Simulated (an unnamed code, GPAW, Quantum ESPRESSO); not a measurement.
# Angle-resolved view of the (100) face of bcc K (4-atom slab), part 5 of 7

How far below the vacuum do the levels of the (100) face of bcc K (4-atom slab) lie, and where along the normal do they sit?

unnamed code, Quantum ESPRESSO 7.5 and GPAW 26.7.0; DFT, LDA, plane-wave PAW, default files, scalar-relativistic (the session's first sound run).

So far, work function, upper face (eV): step 3 (relaxation, LDA) 2.42; step 4 (layer-resolved bands, DOS and potential, LDA) 2.39; step 6 (Quantum ESPRESSO: planar potential) 2.40.

### Step 8. Quantum ESPRESSO: bands

Level of this step: DFT, LDA, plane waves, ultrasoft GBRV pseudopotentials, scalar-relativistic (Quantum ESPRESSO).

The bands are solved at chosen points on the fixed potential, and their plane-wave coefficients give each state's share by layer.

Contents of bands.in:

```
&control
  calculation = 'bands'
  prefix = 'pes'
  outdir = './tmp'
  pseudo_dir = './pp'
  verbosity = 'high'
/
&system
  ibrav = 0
  nat = 4
  ntyp = 1
  ecutwfc = 40.0
  ecutrho = 200.0
  occupations = 'smearing'
  nbnd = 35
  smearing = 'fd'
  degauss = 0.00367
/
&electrons
  conv_thr = 2.4e-08
  mixing_beta = 0.3
  electron_maxstep = 120
  mixing_mode = 'local-TF'
  diago_full_acc = .true.
/
ATOMIC_SPECIES
K 39.0983 k_lda_v1.4.uspp.F.UPF
CELL_PARAMETERS angstrom
 5.225000000 0.000000000 0.000000000
 0.000000000 5.225000000 0.000000000
 0.000000000 0.000000000 20.837500000
ATOMIC_POSITIONS crystal
K 1.000000000 1.000000000 0.677778210
K 0.500000000 0.500000000 0.562687463
K 1.000000000 1.000000000 0.437312537
K 0.500000000 0.500000000 0.322221790
K_POINTS crystal
48
 0.50000000 0.50000000 0.00000000 1
 0.47500000 0.47500000 0.00000000 1
 0.45000000 0.45000000 0.00000000 1
 0.42500000 0.42500000 0.00000000 1
 0.40000000 0.40000000 0.00000000 1
 0.37500000 0.37500000 0.00000000 1
 ! [... 40 more points ...]
 0.50000000 0.42857143 0.00000000 1
 0.50000000 0.46428571 0.00000000 1
```

Run with:

```bash
OMP_NUM_THREADS=1 mpirun -n 4 pw.x -nk 4 -in bands.in > bands.out
```

What it wrote:

```text
[banner, memory and clock lines left out]
Program PWSCF v.7.5 starts

          URL

     Atomic positions and unit cell read from directory:
     ./tmp/pes.save/

     Message from routine setup:
     using ibrav=0 with symmetry is DISCOURAGED, use correct ibrav instead

     G-vector sticks info

     bravais-lattice index     =            0
     lattice parameter (alat)  =       9.8738  a.u.
     unit-cell volume          =    3838.9708 (a.u.)^3
     number of atoms/cell      =            4
     number of atomic types    =            1
     number of electrons       =        36.00
     number of Kohn-Sham states=           35
     kinetic-energy cutoff     =      40.0000  Ry
     charge density cutoff     =     200.0000  Ry
     Exchange-correlation=  SLA  PZ   NOGX NOGC
                           (   1   1   0   0   0   0   0)

     celldm(1)=   9.873819  celldm(2)=   0.000000  celldm(3)=   0.000000
     celldm(4)=   0.000000  celldm(5)=   0.000000  celldm(6)=   0.000000

     crystal axes: (cart. coord. in units of alat)
               a(1) = (   1.000000   0.000000   0.000000 )
               a(2) = (   0.000000   1.000000   0.000000 )
               a(3) = (   0.000000   0.000000   3.988038 )

     reciprocal axes: (cart. coord. in units 2 pi/alat)
               b(1) = (  1.000000  0.000000  0.000000 )
               b(2) = (  0.000000  1.000000  0.000000 )
               b(3) = (  0.000000  0.000000  0.250750 )

     PseudoPot. # 1 for K  read from file:
     ./pp/k_lda_v1.4.uspp.F.UPF
     Pseudo is Ultrasoft + core correction, Zval =  9.0
     Generated by new atomic code, or converted to UPF format
     Using radial grid of  841 points,  6 beta functions with:
                l(1) =   0
                l(2) =   0
                l(3) =   1
                l(4) =   1
                l(5) =   2
                l(6) =   2
     Q(r) pseudized with  6 coefficients,  rinner =    1.500   1.500   1.500
                                                       1.500   1.500

     atomic species   valence    mass     pseudopotential
     K                 9.00    39.09830     K ( 1.00)

     16 Sym. Ops., with inversion, found ( 8 have fractional translation)

                                    s                        frac. trans.

      isym =  1     identity

 cryst.   s( 1) = (     1          0          0      )
                  (     0          1          0      )
                  (     0          0          1      )

 cart.    s( 1) = (  1.0000000  0.0000000  0.0000000 )
                  (  0.0000000  1.0000000  0.0000000 )
                  (  0.0000000  0.0000000  1.0000000 )

      isym =  2     180 deg rotation - cart. axis [0,0,1]

 cryst.   s( 2) = (    -1          0          0      )
                  (     0         -1          0      )
                  (     0          0          1      )

 cart.    s( 2) = ( -1.0000000  0.0000000  0.0000000 )
                  (  0.0000000 -1.0000000  0.0000000 )
                  (  0.0000000  0.0000000  1.0000000 )

      isym =  3     180 deg rotation - cart. axis [0,1,0]

 cryst.   s( 3) = (    -1          0          0      )    f =(  0.5000000 )
                  (     0          1          0      )       (  0.5000000 )
                  (     0          0         -1      )       (  0.0000000 )

 cart.    s( 3) = ( -1.0000000  0.0000000  0.0000000 )    f =(  0.5000000 )
                  (  0.0000000  1.0000000  0.0000000 )       (  0.5000000 )
                  (  0.0000000  0.0000000 -1.0000000 )       (  0.0000000 )

      isym =  4     180 deg rotation - cart. axis [1,0,0]

 cryst.   s( 4) = (     1          0          0      )    f =(  0.5000000 )
                  (     0         -1          0      )       (  0.5000000 )
                  (     0          0         -1      )       (  0.0000000 )

 cart.    s( 4) = (  1.0000000  0.0000000  0.0000000 )    f =(  0.5000000 )
                  (  0.0000000 -1.0000000  0.0000000 )       (  0.5000000 )
                  (  0.0000000  0.0000000 -1.0000000 )       (  0.0000000 )

      isym =  5     180 deg rotation - cart. axis [1,1,0]

 cryst.   s( 5) = (     0          1          0      )    f =(  0.5000000 )
                  (     1          0          0      )       (  0.5000000 )
                  (     0          0         -1      )       (  0.0000000 )

 cart.    s( 5) = (  0.0000000  1.0000000  0.0000000 )    f =(  0.5000000 )
                  (  1.0000000  0.0000000  0.0000000 )       (  0.5000000 )
                  (  0.0000000  0.0000000 -1.0000000 )       (  0.0000000 )

      isym =  6     180 deg rotation - cart. axis [1,-1,0]

 cryst.   s( 6) = (     0         -1          0      )    f =(  0.5000000 )
                  (    -1          0          0      )       (  0.5000000 )
                  (     0          0         -1      )       (  0.0000000 )

 cart.    s( 6) = (  0.0000000 -1.0000000  0.0000000 )    f =(  0.5000000 )
                  ( -1.0000000  0.0000000  0.0000000 )       (  0.5000000 )
                  (  0.0000000  0.0000000 -1.0000000 )       (  0.0000000 )

      isym =  7      90 deg rotation - cart. axis [0,0,-1]

 cryst.   s( 7) = (     0         -1          0      )
                  (     1          0          0      )
                  (     0          0          1      )

 cart.    s( 7) = (  0.0000000  1.0000000  0.0000000 )
                  ( -1.0000000  0.0000000  0.0000000 )
                  (  0.0000000  0.0000000  1.0000000 )

      isym =  8      90 deg rotation - cart. axis [0,0,1]

 cryst.   s( 8) = (     0          1          0      )
                  (    -1          0          0      )
                  (     0          0          1      )

 cart.    s( 8) = (  0.0000000 -1.0000000  0.0000000 )
                  (  1.0000000  0.0000000  0.0000000 )
                  (  0.0000000  0.0000000  1.0000000 )

      isym =  9     inversion

 cryst.   s( 9) = (    -1          0          0      )    f =(  0.5000000 )
[...]
cart.    s( 9) = ( -1.0000000  0.0000000  0.0000000 )    f =(  0.5000000 )
[...]
isym = 10     inv. 180 deg rotation - cart. axis [0,0,1]

 cryst.   s(10) = (     1          0          0      )    f =(  0.5000000 )
[...]
cart.    s(10) = (  1.0000000  0.0000000  0.0000000 )    f =(  0.5000000 )
[...]
isym = 11     inv. 180 deg rotation - cart. axis [0,1,0]

 cryst.   s(11) = (     1          0          0      )
[...]
cart.    s(11) = (  1.0000000  0.0000000  0.0000000 )
[...]
isym = 12     inv. 180 deg rotation - cart. axis [1,0,0]

 cryst.   s(12) = (    -1          0          0      )
[...]
k(   11) = (   0.2500000   0.2500000   0.0000000), wk =   0.0416667
        k(   12) = (   0.2250000   0.2250000   0.0000000), wk =   0.0416667
        k(   13) = (   0.2000000   0.2000000   0.0000000), wk =   0.0416667
        k(   14) = (   0.1750000   0.1750000   0.0000000), wk =   0.0416667
        k(   15) = (   0.1500000   0.1500000   0.0000000), wk =   0.0416667
        k(   16) = (   0.1250000   0.1250000   0.0000000), wk =   0.0416667
[...]
cryst. coord.
[...]
k(   41) = (   0.5000000   0.2142857   0.0000000), wk =   0.0416667
        k(   42) = (   0.5000000   0.2500000   0.0000000), wk =   0.0416667
        k(   43) = (   0.5000000   0.2857143   0.0000000), wk =   0.0416667
        k(   44) = (   0.5000000   0.3214286   0.0000000), wk =   0.0416667
        k(   45) = (   0.5000000   0.3571429   0.0000000), wk =   0.0416667
        k(   46) = (   0.5000000   0.3928571   0.0000000), wk =   0.0416667
        k(   47) = (   0.5000000   0.4285714   0.0000000), wk =   0.0416667
        k(   48) = (   0.5000000   0.4642857   0.0000000), wk =   0.0416667

     Dense  grid:   183405 G-vectors     FFT dimensions: (  48,  48, 180)

     Smooth grid:   131027 G-vectors     FFT dimensions: (  40,  40, 160)

     The potential is recalculated from file :
     ./tmp/pes.save/charge-density

     Starting wfcs are   32 randomized atomic wfcs +    3 random wfcs

     Band Structure Calculation
     Davidson diagonalization with overlap

     Computing kpt #:     1  of    12 on this pool

     Computing kpt #:     2  of    12 on this pool
     c_bands:  1 eigenvalues not converged

     Computing kpt #:     3  of    12 on this pool

     Computing kpt #:     4  of    12 on this pool

     Computing kpt #:     5  of    12 on this pool
     c_bands:  1 eigenvalues not converged

     Computing kpt #:     6  of    12 on this pool
     c_bands:  1 eigenvalues not converged

     Computing kpt #:     7  of    12 on this pool
     c_bands:  1 eigenvalues not converged

     Computing kpt #:     8  of    12 on this pool
     c_bands:  1 eigenvalues not converged

     Computing kpt #:     9  of    12 on this pool
     c_bands:  1 eigenvalues not converged

     Computing kpt #:    10  of    12 on this pool
     c_bands:  1 eigenvalues not converged

     Computing kpt #:    11  of    12 on this pool
     c_bands:  1 eigenvalues not converged

     Computing kpt #:    12  of    12 on this pool
     c_bands:  1 eigenvalues not converged

     ethr =  6.67E-11,  avg # of iterations =114.7

     End of band structure calculation

          k = 0.5000 0.5000 0.0000 ( 16404 PWs)   bands (ev):

   -32.4359 -32.4359 -32.1194 -32.1194 -16.1068 -16.1068 -16.0993 -16.0993
   -16.0989 -16.0989 -15.8109 -15.8109 -15.7915 -15.7915 -15.7722 -15.7722
     0.3121   0.3121   0.5362   0.5362   0.9864   0.9864   1.0479   1.0479
     1.7043   1.7043   2.3566   2.3566   2.3792   2.3792   2.7903   2.7903
     3.5414   3.5414   4.0576

          k = 0.4750 0.4750 0.0000 ( 16426 PWs)   bands (ev):

   -32.4359 -32.4359 -32.1194 -32.1194 -16.1069 -16.1069 -16.0993 -16.0992
   -16.0989 -16.0989 -15.8111 -15.8109 -15.7917 -15.7914 -15.7722 -15.7722
     0.1738   0.3195   0.5395   0.6737   0.8173   0.9898   1.0547   1.2072
     1.6469   1.7083   2.2921   2.3841   2.3997   2.4317   2.7930   2.7955
     3.5600   3.5716   3.9997

          k = 0.4500 0.4500 0.0000 ( 16432 PWs)   bands (ev):

   -32.4359 -32.4359 -32.1194 -32.1193 -16.1070 -16.1070 -16.0991 -16.0990
   -16.0987 -16.0986 -15.8113 -15.8106 -15.7920 -15.7908 -15.7722 -15.7722
    -0.0355   0.3398   0.5494   0.6187   0.8779   1.0000   1.0744   1.3778
     1.5175   1.7204   2.1919   2.3988   2.4744   2.5045   2.8113   2.8148
     3.6168   3.6473   3.8748

          k = 0.4250 0.4250 0.0000 ( 16440 PWs)   bands (ev):

   -32.4359 -32.4359 -32.1195 -32.1193 -16.1073 -16.1072 -16.0987 -16.0985
   -16.0983 -16.0983 -15.8115 -15.8102 -15.7925 -15.7899 -15.7720 -15.7720
    -0.2490   0.3439   0.4505   0.5658   1.0169   1.0524   1.1120   1.3897
     1.5277   1.7406   2.0719   2.4232   2.4995   2.6002   2.8373   2.8844
     3.7066   3.7219   3.7442

          k = 0.4000 0.4000 0.0000 ( 16406 PWs)   bands (ev):

[...]
3.6013   3.7118   3.8558

          k = 0.3750 0.3750 0.0000 ( 16388 PWs)   bands (ev):

[...]
3.4802   3.6067   4.0298

          k = 0.3500 0.3500 0.0000 ( 16418 PWs)   bands (ev):

[...]
3.3688   3.4847   4.2287

          k = 0.3250 0.3250 0.0000 ( 16430 PWs)   bands (ev):

[...]
3.3137   3.4147   4.4363

          k = 0.3000 0.3000 0.0000 ( 16418 PWs)   bands (ev):

[...]
3.4107   3.4491   4.4595

          k = 0.2750 0.2750 0.0000 ( 16414 PWs)   bands (ev):

[...]
3.5045   3.5423   4.3924

          k = 0.2500 0.2500 0.0000 ( 16420 PWs)   bands (ev):

[...]
3.5952   3.6446   4.3055

          k = 0.2250 0.2250 0.0000 ( 16378 PWs)   bands (ev):

[...]
3.6815   3.7377   4.2192

          k = 0.2000 0.2000 0.0000 ( 16366 PWs)   bands (ev):

[...]
3.7611   3.8108   4.1219

          k = 0.1750 0.1750 0.0000 ( 16364 PWs)   bands (ev):

[...]
3.8301   3.8487   3.9802

          k = 0.1500 0.1500 0.0000 ( 16356 PWs)   bands (ev):

[...]
3.8364   3.8695   3.8845

          k = 0.1250 0.1250 0.0000 ( 16330 PWs)   bands (ev):

[...]
3.7867   3.8263   3.9210

[...]
k = 0.5000 0.2143 0.0000 ( 16438 PWs)   bands (ev):

[...]
3.5966   3.5966   3.9785

          k = 0.5000 0.2500 0.0000 ( 16430 PWs)   bands (ev):

[...]
3.6453   3.6453   3.9282

          k = 0.5000 0.2857 0.0000 ( 16424 PWs)   bands (ev):

[...]
3.7016   3.7016   3.9055

          k = 0.5000 0.3214 0.0000 ( 16422 PWs)   bands (ev):

[...]
3.7594   3.7594   3.8896

          k = 0.5000 0.3571 0.0000 ( 16414 PWs)   bands (ev):

[...]
3.8065   3.8065   3.8482

          k = 0.5000 0.3929 0.0000 ( 16424 PWs)   bands (ev):

[...]
3.7300   3.7300   3.8978

          k = 0.5000 0.4286 0.0000 ( 16416 PWs)   bands (ev):

   -32.4359 -32.4359 -32.1194 -32.1194 -16.1070 -16.1070 -16.0992 -16.0992
   -16.0984 -16.0984 -15.8110 -15.8110 -15.7913 -15.7913 -15.7721 -15.7721
     0.0993   0.0993   0.7192   0.7192   0.7951   0.7951   1.2800   1.2800
     1.6193   1.6193   2.2830   2.2830   2.5057   2.5057   2.8171   2.8171
     3.6350   3.6350   3.9688

          k = 0.5000 0.4643 0.0000 ( 16408 PWs)   bands (ev):

   -32.4359 -32.4359 -32.1194 -32.1194 -16.1068 -16.1068 -16.0992 -16.0992
   -16.0989 -16.0989 -15.8110 -15.8110 -15.7915 -15.7915 -15.7721 -15.7721
     0.2323   0.2323   0.6207   0.6207   0.8767   0.8767   1.1577   1.1577
     1.6767   1.6767   2.3276   2.3276   2.4271   2.4271   2.7945   2.7945
     3.5664   3.5664   4.0309

     XML data file, pseudopotentials, collected wavefunctions

```

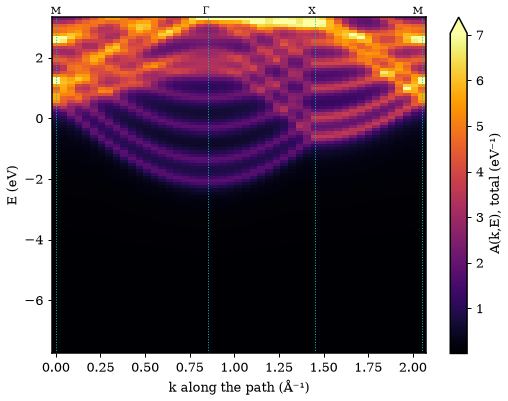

A(k,E), total over k along the path and E. Zero: Fermi level.

Peaks of A(k,E) at the labelled points: for each region the eleven nearest the zero at most, each over 6 % of that point's highest, and the highest may be left out; weight and spread sum the levels within three half widths or 0.3 eV, so near peaks share levels. Peaks of the spectral function, the first 40 of 49 rows:

| point | weight on | E (eV) | A (1/eV) | weight near the peak | rms spread of levels (eV) |
| --- | --- | --- | --- | --- | --- |
| M | total | 0.72 | 5.8 | 8 | 0.308 |
| M | total | 1.24 | 7.374 | 6 | 0.228 |
| M | total | 1.94 | 4.507 | 2 | 0 |
| M | total | 2.6 | 7.491 | 6 | 0.199 |
| M | total | 2.98 | 4.865 | 6 | 0.199 |
| M | top | 1.24 | 2.378 | 1.638 | 0.181 |
| M | top | 1.94 | 1.475 | 0.642 | 0 |
| M | top | 2.6 | 2.928 | 2.258 | 0.19 |
| M | middle | 0.7 | 1.783 | 1.591 | 0.212 |
| M | middle | 1.94 | 1.032 | 0.559 | 0 |
| M | middle | 2.6 | 0.728 | 0.686 | 0.214 |
| M | middle | 3 | 0.751 | 0.686 | 0.214 |
| Γ | total | -2.08 | 1.769 | 1 | 0 |
| Γ | total | -1.36 | 1.824 | 1 | 0 |
| Γ | total | -0.3 | 1.83 | 1 | 0 |
| Γ | total | 0.68 | 1.981 | 1 | 0 |
| Γ | total | 1.7 | 3.377 | 4 | 0.292 |
| Γ | total | 2.2 | 2.979 | 4 | 0.379 |
| Γ | total | 2.7 | 2.865 | 2 | 0.232 |
| Γ | top | -2.08 | 0.311 | 0.159 | 0 |
| Γ | top | -1.36 | 0.62 | 0.356 | 0 |
| Γ | top | -0.3 | 0.618 | 0.348 | 0 |
| Γ | top | 0.68 | 0.556 | 0.285 | 0 |
| Γ | top | 1.94 | 0.871 | 1.087 | 0.31 |
| Γ | top | 2.2 | 0.872 | 0.972 | 0.328 |
| Γ | top | 2.7 | 0.577 | 0.519 | 0.219 |
| Γ | middle | -2.08 | 0.539 | 0.329 | 0 |
| Γ | middle | -0.3 | 0.398 | 0.23 | 0 |
| Γ | middle | 0.68 | 0.229 | 0.102 | 0 |
| Γ | middle | 1.7 | 0.673 | 0.555 | 0.204 |
| Γ | middle | 3.36 | 2.252 | 2.029 | 0.233 |
| X | total | -0.6 | 3.592 | 2 | 0 |
| X | total | 0.02 | 3.709 | 2 | 0 |
| X | total | 1 | 3.688 | 2 | 0 |
| X | total | 1.82 | 3.899 | 2 | 0 |
| X | total | 2.52 | 4.364 | 4 | 0.284 |
| X | total | 3.14 | 7.755 | 6 | 0.148 |
| X | top | -0.6 | 0.622 | 0.306 | 0 |
| X | top | 0.02 | 1.199 | 0.679 | 0 |
| X | top | 1 | 1.279 | 0.713 | 0 |

Levels are drawn here with a half width of 0.2 eV, so heights of A(k,E) don't compare between steps with other widths.

(Continued in part 6 of 7.)

[Logs are printed without paths, hosts, clocks, repeated set-up lines and the standing remarks that a program may print on its own settings, such as how far it seeks lower states.]

[Hosts, paths, dates, database ids (printed as entryN), source tags and the programs' standing remarks are cut or masked in the printed files.]

[Maps of the electrostatic potential energy from the unnamed code leave out the sawtooth potential of an applied field or a dipole correction, so their vacuum need not be flat; work functions include it.]
